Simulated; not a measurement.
# Phonon dispersion of Na

Na, cubic, space group Pm3̄m (No. 221), with a = 3.315 Å. The plot shows phonons computed with LDA by linear response on a 4 × 4 × 4 mesh of wavevectors (a plane-wave cutoff of 1034 eV and 12 × 12 × 12 k-points).

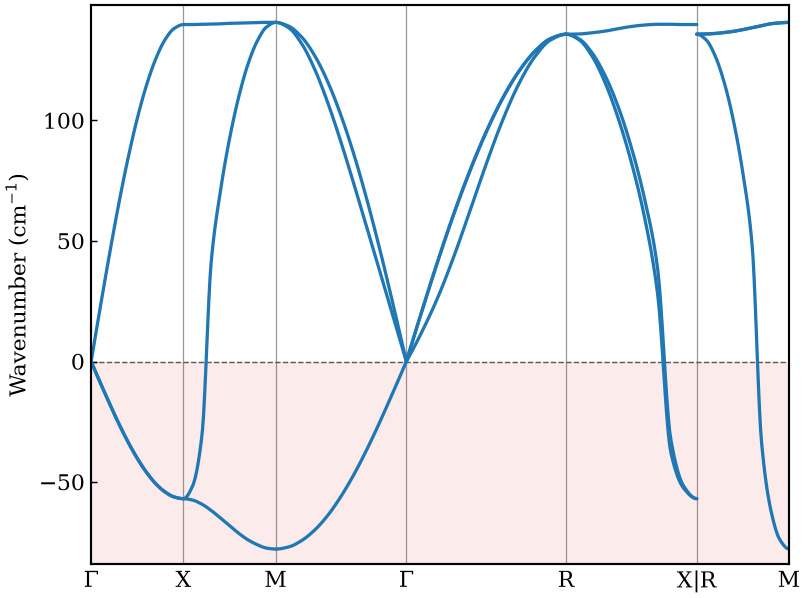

Imaginary frequencies are drawn below zero, as usual. Two branches dip below zero; the softest mode has 77.8i cm⁻¹, at M. In the harmonic approximation the energy therefore falls when the atoms are displaced along that mode, so this structure of Na isn't a minimum of the energy with LDA. Interpolated over the whole Brillouin zone, roughly 23 % of the modes are imaginary. Whether the structure survives at higher temperature isn't settled by this: that takes anharmonic calculations.

Na normally takes another structure (Im3̄m).

The underlying crystal structure is not the ambient form of Na, or its cell was measured under non-ambient conditions.

Measured cost: 56 s on 4 threads of Intel Xeon 6975P-C (Granite Rapids), shared host (DFPT phonons, LDA, Na, 1 atom, k-mesh 12×12×12, cutoff 1034 eV, q-mesh 4×4×4).
